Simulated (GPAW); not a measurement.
## TbTe3: which magnetic order is lowest

Does TbTe3 prefer parallel or opposed moments, or none?

Main program and level: GPAW 26.7.0; PBE with U = 6 eV on Tb f; plane waves with GPAW's PAW setups, scalar-relativistic.

## (1) The starting structure

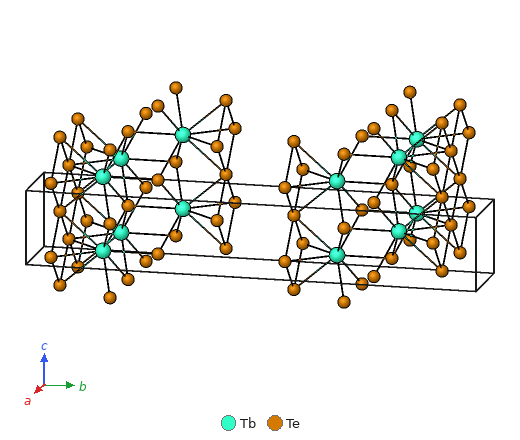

The starting structure, seen slightly off an axis (terbium teal, tellurium orange). 1×1×2 cells are drawn. This picture shows the conventional cell, with its axes. Some periodic images of atoms are drawn too.

Structure file:

```cif
data_structure
_symmetry_space_group_name_H-M 'P 1'
_symmetry_Int_Tables_number 1
_cell_length_a 13.3429
_cell_length_b 13.3429
_cell_length_c 4.3387
_cell_angle_alpha 90.000
_cell_angle_beta 90.000
_cell_angle_gamma 161.294
_cell_volume 247.73
loop_
_atom_site_label
_atom_site_type_symbol
_atom_site_fract_x
_atom_site_fract_y
_atom_site_fract_z
_atom_site_occupancy
Tb1 Tb 0.17122 0.82878 0.75000 1
Tb2 Tb 0.82878 0.17122 0.25000 1
Te3 Te 0.92465 0.07535 0.75000 1
Te4 Te 0.07535 0.92465 0.25000 1
Te5 Te 0.57533 0.42467 0.75000 1
Te6 Te 0.42467 0.57533 0.25000 1
Te7 Te 0.29318 0.70682 0.75000 1
Te8 Te 0.70682 0.29318 0.25000 1
```

The cell comes from a database of computed structures and need not be the stable phase.

## (2) Start 1: ferro ++

Parallel moments need no larger cell; this start tests for a ferromagnetic state only. A Hubbard term is added for the open shell, at a value in common use.

File order1.py:

```python
import json
import numpy as np
from ase import Atoms
from ase.parallel import paropen, parprint
from gpaw import GPAW

atoms = Atoms(['Tb', 'Tb', 'Te', 'Te', 'Te', 'Te', 'Te', 'Te'],
    cell=[[2.16849227, -13.16554245, 0.0],
         [2.16849227, 13.16554245, 0.0],
         [0.0, 0.0, 4.33865721]],
    scaled_positions=[[0.17121879, 0.82878121, 0.75],
         [0.82878121, 0.17121879, 0.25],
         [0.92464597, 0.07535403, 0.75],
         [0.07535403, 0.92464597, 0.25],
         [0.57533247, 0.42466753, 0.75],
         [0.42466753, 0.57533247, 0.25],
         [0.29318281, 0.7068172, 0.75],
         [0.7068172, 0.29318281, 0.25]],
    pbc=True,
    magmoms=[6.0, 6.0, 0.0, 0.0, 0.0, 0.0, 0.0, 0.0])
atoms.calc = GPAW(mode={'name': 'pw', 'ecut': 700},
    xc='PBE',
    kpts={'size': (6, 6, 6), 'gamma': True},
    occupations={'name': 'fermi-dirac', 'width': 0.1},
    convergence={'density': 1e-05, 'energy': 1e-05},
    maxiter=200,
    setups={'Tb': ':f,6.0'},
    symmetry={'tolerance': 1e-4},
    txt='order1.txt')
e = atoms.get_potential_energy(force_consistent=True)
res = {'free_energy': e, 'energy_sigma0': atoms.get_potential_energy(), 'fermi_energy': atoms.calc.get_fermi_level()}
res['moments'] = atoms.get_magnetic_moments().tolist()
res['total'] = atoms.get_magnetic_moment()
parprint('site moments (muB):', np.round(res['moments'], 3))
parprint(f"total moment: {res['total']:.3f} muB")
parprint(f'free energy: {e:.6f} eV')
atoms.calc.write('order1.gpw')
with paropen('results.json', 'w') as f:
    json.dump(res, f)
```

The run is started by

```console
$ OMP_NUM_THREADS=1 mpirun -n 4 gpaw python order1.py > order1.log
```

Numbers of over 12 decimals in the logs are rounded to 6 here.

The program printed:

```text
UserWarning: The angles between your unit-cell vectors are 90.0, 90.0 and 161.3 degrees.  Results may be wrong!  Please Niggli-reduce your unit-cell so that the angles are closer to 90 degrees:

  from ase.build import niggli_reduce
  niggli_reduce(atoms)

UserWarning: The angles between your unit-cell vectors are 90.0, 90.0 and 161.3 degrees.  Results may be wrong!  Please Niggli-reduce your unit-cell so that the angles are closer to 90 degrees:

  from ase.build import niggli_reduce
  niggli_reduce(atoms)

UserWarning: The angles between your unit-cell vectors are 90.0, 90.0 and 161.3 degrees.  Results may be wrong!  Please Niggli-reduce your unit-cell so that the angles are closer to 90 degrees:

  from ase.build import niggli_reduce
  niggli_reduce(atoms)

UserWarning: The angles between your unit-cell vectors are 90.0, 90.0 and 161.3 degrees.  Results may be wrong!  Please Niggli-reduce your unit-cell so that the angles are closer to 90 degrees:

  from ase.build import niggli_reduce
  niggli_reduce(atoms)

site moments (muB): [ 5.98   5.98  -0.012 -0.012 -0.012 -0.012 -0.037 -0.037]
total moment: 11.981 muB
free energy: -41.546427 eV

--- order1.txt ---
Input parameters:
  mode=PW(ecut=700),
  convergence={'density': 1e-05, 'energy': 1e-05},
  kpts=MonkhorstPack(size=(6, 6, 6), gamma=True),
  maxiter=200,
  occupations=Occupations(name='fermi-dirac', width=0.1),
  setups={'Tb': ':f,6.0'},
  symmetry=Symmetry(tolerance=0.0001),
  xc=XC(name='PBE')

Diagonalizing LCAO Hamiltonian
Converting LCAO to pw mode

                   Tb

                 Te  Te

             TeTe

       Te  Te

         Tb

Atoms  # Å, Bohr magnetons
|   | symbol |        x |          y |        z |    initial magnetic moments |
|---|--------|----------|------------|----------|-----------------------------|
| 0 |     Tb | 2.168492 |   8.657166 | 3.253993 | ( 0.0000,  0.0000,  6.0000) |
| 1 |     Tb | 2.168492 |  -8.657166 | 1.084664 | ( 0.0000,  0.0000,  6.0000) |
| 2 |     Te | 2.168492 | -11.181389 | 3.253993 | ( 0.0000,  0.0000,  0.0000) |
| 3 |     Te | 2.168492 |  11.181389 | 1.084664 | ( 0.0000,  0.0000,  0.0000) |
| 4 |     Te | 2.168492 |  -1.983586 | 3.253993 | ( 0.0000,  0.0000,  0.0000) |
| 5 |     Te | 2.168492 |   1.983586 | 1.084664 | ( 0.0000,  0.0000,  0.0000) |
| 6 |     Te | 2.168492 |   5.445721 | 3.253993 | ( 0.0000,  0.0000,  0.0000) |
| 7 |     Te | 2.168492 |  -5.445721 | 1.084664 | ( 0.0000,  0.0000,  0.0000) |

Unit cell  # Å
| periodic |        x |          y |        z |   lengths |     angles |
|----------|----------|------------|----------|-----------|------------|
|      yes | 2.168492 | -13.165542 | 0.000000 | 13.342933 |  90.000000 |
|      yes | 2.168492 |  13.165542 | 0.000000 | 13.342933 |  90.000000 |
|      yes | 0.000000 |   0.000000 | 4.338657 |  4.338657 | 161.293618 |

Number of symmetries: 4

BZ-sampling:
  Number of BZ points: 216
  Number of IBZ points: 68

  Monkhorst-Pack size: [6, 6, 6]
  Monkhorst-Pack shift: [0.083333, 0.083333, 0.083333]

K-points  # in reciprocal-cell coordinates
|     |                                coordinates |     weight |
|-----|--------------------------------------------|------------|
|   0 | (  0.00000000,   0.00000000,   0.00000000) | 0.00462963 |
|   1 | (  0.00000000,   0.00000000,   0.16666667) | 0.00925926 |
|   2 | (  0.00000000,   0.00000000,   0.33333333) | 0.00925926 |
|   3 | (  0.00000000,   0.00000000,   0.50000000) | 0.00462963 |
|   4 | (  0.16666667,  -0.16666667,  -0.33333333) | 0.00925926 |
|   5 | (  0.16666667,  -0.16666667,  -0.16666667) | 0.00925926 |
|   6 | (  0.16666667,  -0.16666667,   0.00000000) | 0.00925926 |
|   7 | (  0.16666667,  -0.16666667,   0.16666667) | 0.00925926 |
|   8 | (  0.16666667,  -0.16666667,   0.33333333) | 0.00925926 |
|   9 | (  0.16666667,  -0.16666667,   0.50000000) | 0.00925926 |
| ... |                                            |            |
|  67 | (  0.50000000,   0.50000000,   0.50000000) | 0.00462963 |

Plane wave coefficients: 10457
Cutoff: 700.0 eV

Spin-components: 2 (collinear spins)
Bands:           56
Projectors:      46
Spin-degeneracy: 1
Datatype:        complex128

Parallelization:
  kpt:    4
  domain: 1
  band:   1

Density:
  Valence electrons: 74.0
  Components: 2
  Grid points: [84 84 27]
  Charge: 0.0  # |e|

Potential:
  Grid points: [84 84 27]

species:
  Tb:
    name:    Terbium
    Z:       65.0
    valence: 19
    core:    46
    charge:  0.0  # [|e|]
    Hubbard: {U: 6.0,  # eV
              l: 3,
              scale: True}
    compensation charges:
      type: gauss
      rc: 0.35  # [Å]
      lmax: 2
    cutoffs:
      filter: 1.17  # [Å]
      core: 1.82  # [Å]
    projectors
    | kind |    occ | energy [eV] | rcut [Å] |
    |------|--------|-------------|----------|
    |   5s |  2.000 |     -47.485 |    1.164 |
    |   6s |  2.000 |      -3.705 |    1.164 |
    |   5p |  6.000 |     -24.831 |    1.164 |
    |   6p |  0.000 |      -1.172 |    1.164 |
    |   5d |  0.000 |      -1.301 |    1.164 |
    |   4f |  9.000 |      -3.024 |    1.164 |
    |    d |        |      25.911 |    1.164 |
    |    f |        |      24.187 |    1.164 |

    Using partial waves for Tb as LCAO basis

  Te:
    name:    Tellurium
    Z:       52.0
    valence: 6
    core:    46
    charge:  0.0  # [|e|]
    compensation charges:
      type: gauss
      rc: 0.36  # [Å]
      lmax: 2
    cutoffs:
      filter: 2.09  # [Å]
      core: 3.17  # [Å]
    projectors
    | kind |    occ | energy [eV] | rcut [Å] |
    |------|--------|-------------|----------|
    |   5s |  2.000 |     -15.089 |    1.180 |
    |   5p |  4.000 |      -5.955 |    1.196 |
    |    s |        |      12.123 |    1.180 |
    |    p |        |      21.256 |    1.196 |
    |    d |        |       0.000 |    1.238 |

    Using partial waves for Te as LCAO basis

Reference energy: -1745974.593837  # eV

eigensolver:
  PPCG
  Converge bands: occupied
  niter=2

density mixing:
  MSR1-Mixer
  Pratt-step length: 0.05
  Maximum mixing coefficient: 0.75
  Old densities: 10
  SVD Regularization: 0.005
  Good broyden scale: 1.0
  Trust region scale: 1.0
  Backstep threshold: 4.0
  History deletion threshold: 6.0
  Fourier metric: weight=20.0, sigma=0.015

occupation numbers:
  Fermi-Dirac:
    width: 0.1000  # eV

poisson solver:
  ecut: 5600.0  # eV

xc functional:
  name: PBE with 2 nearest neighbor stencil

convergence criteria:
- Maximum integral of absolute [dens]ity change: 1e-05 electrons / valence electron
- Maximum [total energy] change in last 3 cyles: 1e-05 eV / valence electron
- Maximum integral of absolute [eigenst]ate change: 4e-08 eV^2 / valence electron
maximum number of iterations: 200

SCF iterations
|iter     |      energy | eigst |  dens |  magmom |
|---------|-------------|-------|-------|---------|
|iter:   1|       0s |  -79.169831 | +0.31 |       | +11.6432|
|iter:   2|      77s |  -46.552226 | +0.60 | -0.31 | +11.0845|
|iter:   3|     155s |  -40.835739 | -0.89 | -0.79 | +11.2011|
|iter:   4|     232s |  -36.763381 | -0.64 | -0.83 | +11.4073|
|iter:   5|     311s |  -36.647247 | -2.20 | -1.12 | +11.4529|
|iter:   6|     389s |  -37.362463 | -1.35 | -1.16 | +11.8170|
|iter:   7|     465s |  -37.216827 | -2.09 | -1.09 | +11.9475|
|iter:   8|     540s |  -37.254431 | -2.05 | -1.27 | +12.1903|
|iter:   9|     615s |  -37.646142 | -2.25 | -1.67 | +12.2823|
|iter:  10|     691s |  -40.101220 | -2.51 | -1.60 | +12.2994|
|iter:  11|     768s |  -41.350096 | -2.55 | -1.87 | +12.2435|
|iter:  12|     844s |  -41.499932 | -3.01 | -2.04 | +12.1532|
|iter:  13|     919s |  -41.519637 | -3.42 | -2.21 | +12.1035|
|iter:  14|     995s |  -41.514345 | -3.64 | -2.35 | +12.0626|
|iter:  15|    1070s |  -41.509780 | -3.22 | -2.50 | +12.0057|
|iter:  16|    1148s |  -41.509386 | -4.22 | -2.77 | +11.9893|
|iter:  17|    1228s |  -41.510439 | -5.06 | -2.83 | +11.9896|
|iter:  18|    1307s |  -41.510663 | -5.23 | -2.96 | +11.9909|
|iter:  19|    1387s |  -41.509897 | -4.06 | -3.14 | +11.9819|
|iter:  20|    1467s |  -41.510114 | -4.65 | -3.26 | +11.9778|
|iter:  21|    1545s |  -41.510190c| -5.89 | -3.72 | +11.9800|
|iter:  22|    1622s |  -41.510217c| -6.75 | -4.13 | +11.9808|
|iter:  23|    1700s |  -41.510217c| -7.19 | -4.40 | +11.9811|
|iter:  24|    1777s |  -41.510221c| -7.68c| -4.72 | +11.9811|
|iter:  25|    1834s |  -41.510220c| -7.96c| -5.09c| +11.9811|

Converged in 25 steps
Energy contributions relative to reference atoms: (reference = -1745974.593837)

Energy contributions:
  Kinetic:         -86.032679
  Coulomb:          70.715903
  Zero:              4.603251
  External:          0.000000
  Xc:              -30.760489
  Entropy:          -0.072414
  Spinorbit:         0.000000
  ----------------------------
  Free energy:     -41.546427
  Extrapolated:    -41.510220

dipole moment: (-0.000369, -0.000000, -0.000370)  # |e|*Ang

Total magnetic moment: (0.000000, 0.000000, 11.981115)

Local magnetic moments
|        x |        y |         z |
|----------|----------|-----------|
| 0.000000 | 0.000000 |  5.979764 |  # Tb   0
| 0.000000 | 0.000000 |  5.979764 |  # Tb   1
| 0.000000 | 0.000000 | -0.011885 |  # Te   2
| 0.000000 | 0.000000 | -0.011885 |  # Te   3
| 0.000000 | 0.000000 | -0.011933 |  # Te   4
| 0.000000 | 0.000000 | -0.011933 |  # Te   5
| 0.000000 | 0.000000 | -0.036890 |  # Te   6
| 0.000000 | 0.000000 | -0.036890 |  # Te   7

Fermi level: 6.876
Eigenvalues  # (at kpt = [0.000, 0.000, 0.000])
| band index |      eig [eV] | occ [0-1] |      eig [eV] | occ [0-1] |
|------------|---------------|-----------|---------------|-----------|
|          0 |       -40.092 |     1.000 |       -37.376 |     1.000 |
|        ... |               |           |               |           |
|         28 |         2.408 |     1.000 |         6.630 |     0.921 |
|         29 |         2.899 |     1.000 |         6.632 |     0.920 |
|         30 |         2.903 |     1.000 |         8.627 |     0.000 |
|         31 |         3.035 |     1.000 |         8.799 |     0.000 |
|         32 |         3.039 |     1.000 |         8.818 |     0.000 |
|         33 |         3.344 |     1.000 |         8.833 |     0.000 |
|         34 |         4.146 |     1.000 |         8.840 |     0.000 |
|         35 |         5.038 |     1.000 |         8.843 |     0.000 |
|         36 |         5.042 |     1.000 |         8.850 |     0.000 |
|         37 |         6.084 |     1.000 |         8.864 |     0.000 |
|         38 |         6.190 |     0.999 |         8.989 |     0.000 |
|         39 |         6.396 |     0.992 |         9.105 |     0.000 |
|         40 |         6.731 |     0.811 |         9.106 |     0.000 |
|         41 |         6.733 |     0.808 |         9.258 |     0.000 |
|         42 |         8.438 |     0.000 |         9.295 |     0.000 |
|         43 |         8.701 |     0.000 |         9.298 |     0.000 |
|        ... |               |           |               |           |
|         55 |        10.508 |     0.000 |        10.702 |     0.000 |

No gap
No difference between direct/indirect transitions
```

Elapsed: 32 min, on 4 MPI ranks of Arm Neoverse V2, shared host; peak memory 4.1 GiB.

The program warns that the cell vectors are strongly skewed. A reduced cell would be the safer input.

Spin moment in the augmentation sphere by atom:

```csv
atom,spin moment in the augmentation sphere (μB)
Tb1,5.98
Tb2,5.98
Te3,-0.01
Te4,-0.01
Te5,-0.01
Te6,-0.01
Te7,-0.04
Te8,-0.04
```

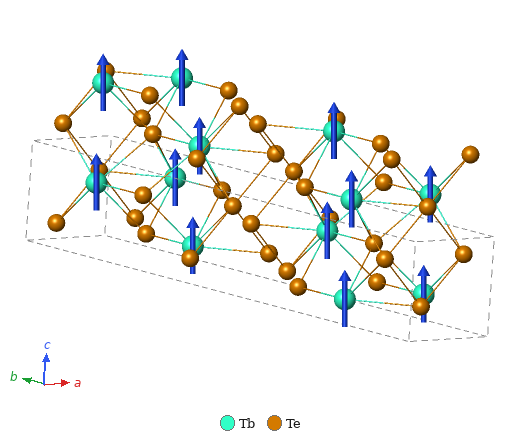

Spin moment in the augmentation sphere as arrows, the longest 5.98 μB. Up and down stand for the sign. Arrows give size and sign along the axis of quantisation, drawn up and down the page. 1×1×2 conventional cells are drawn. Some periodic images of atoms are drawn too.

Read from the output:

```yaml
magnetization: 11.98 μB
final_state: ferromagnetic
```

After 25 cycles the largest moment stands at 5.98 μB.

(Continued in part 2 of 2.)

[Logs and program files are shortened in this print: banners, set-up blocks, solver, clock and traceback lines can be left out without a mark of their own.]

[Logs are printed without paths, hosts, clocks, repeated set-up lines and the standing remarks that a program may print on its own settings, such as how far it seeks lower states.]

[Hosts, paths, dates, database ids (printed as entryN), source tags and the programs' standing remarks are cut or masked in the printed files.]

[Where a cell is said to come from a database of computed structures, the database is the Materials Project.]
